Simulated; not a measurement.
# BGeHO (singlet): trial inputs and their diagnosis

2 inputs are run for BGeHO (singlet) as typed; the log has to tell whether the result can be used and what must change.

Program: an electronic-structure code, Gaussian basis. Level of theory: the settings change from run to run. These are calculated values, not measurements.

18 further runs of the same task are left out: 6 that didn't finish, 12 set aside as unsound or not needed. Runs told in other sessions of the task aren't counted.

## Step 1: What is computed

The geometry is a PBE0/def2-TZVP stationary point (not a proven minimum) of the parent state, kept for this charge and spin. No spin-orbit coupling is included. The filled d shell of Ge may be among the frozen orbitals whatever the setting's name suggests.

4 atoms, charge 0, spin multiplicity 1.

Atoms are counted from 1 here; the program's logs count them from 0.

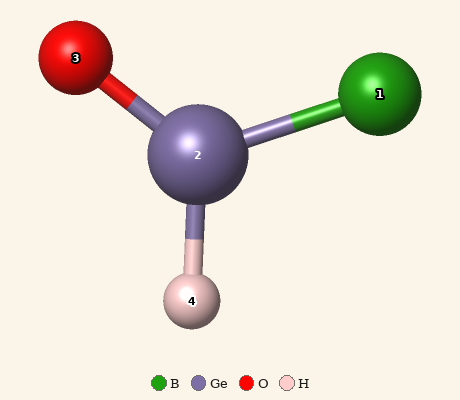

The geometry (boron green, germanium purple, oxygen red, hydrogen pink); atoms are numbered from 1 in the order of the file.

## Step 2: Attempt 1

in.yaml reads:

```yaml
crystal:
  periodic: [false, false, false]
  atoms:
    - {symbol: B, position_ang: [0.000000, -0.774100, 1.802429]}
    - {symbol: Ge, position_ang: [0.000000, 0.212658, 0.039677]}
    - {symbol: O, position_ang: [0.000000, -0.552059, -1.414527]}
    - {symbol: H, position_ang: [0.000000, 1.740121, 0.261323]}
basis:
  gaussian: {orbitals: def2-SVP}
magnetization: {spin_polarized: false}
correlation: {method: mp2, frozen_orbitals: {B: 20}}
accuracy: high
```

On the command line:

```sh
> dft run in.yaml --threads 1 --pin off --events-out ev --progress --plain --max-ram 2393MiB
```

The log of the run:

```text
Functional definition: HF
  name "HF"
  cite "Fock, Z. Phys. 61, 126 (1930) doi:10.1007/BF01340294"
  parent pbe
  exchange = exact_x
  correlation = 0
Error: "frozen_orbitals" has no count for Ge
```

It took 0.06 s on 1 thread of Arm Neoverse V1, shared host.

**Diagnosis.** The run was refused. The frozen-orbital counts are incomplete or too large. Cure: leave frozen_orbitals out, or give each element a count that its core has.

## Step 3: Attempt 2

in.yaml reads:

```yaml
crystal:
  periodic: [false, false, false]
  atoms:
    - {symbol: B, position_ang: [0.000000, -0.774100, 1.802429]}
    - {symbol: Ge, position_ang: [0.000000, 0.212658, 0.039677]}
    - {symbol: O, position_ang: [0.000000, -0.552059, -1.414527]}
    - {symbol: H, position_ang: [0.000000, 1.740121, 0.261323]}
basis:
  gaussian: {orbitals: STO-3G}
correlation: {method: fic_mrcisd_q, electrons: outside_noble_gas, active_space: {window: {electrons: 2, orbitals: 2}, places: [1, 2]}}
```

Launched as before.

The log of the run:

```text
Error: invalid value for `correlation.active_space`: name one of window, places and ras
```

It took 0.03 s on 1 thread of Arm Neoverse V1, shared host.

Diagnosis: The run was refused. The active space is defined twice. Fix: keep one definition.

## Step 4: How the runs ended

| attempt | level | ended | cause | time |
| --- | --- | --- | --- | --- |
| 1 | MP2 on RHF/def2-SVP | refused | the frozen-orbital counts are incomplete or too large | 0.06 s |
| 2 | MRCISD+Q(2,2)/STO-3G | refused | the active space is defined twice | 0.03 s |

2 refused.
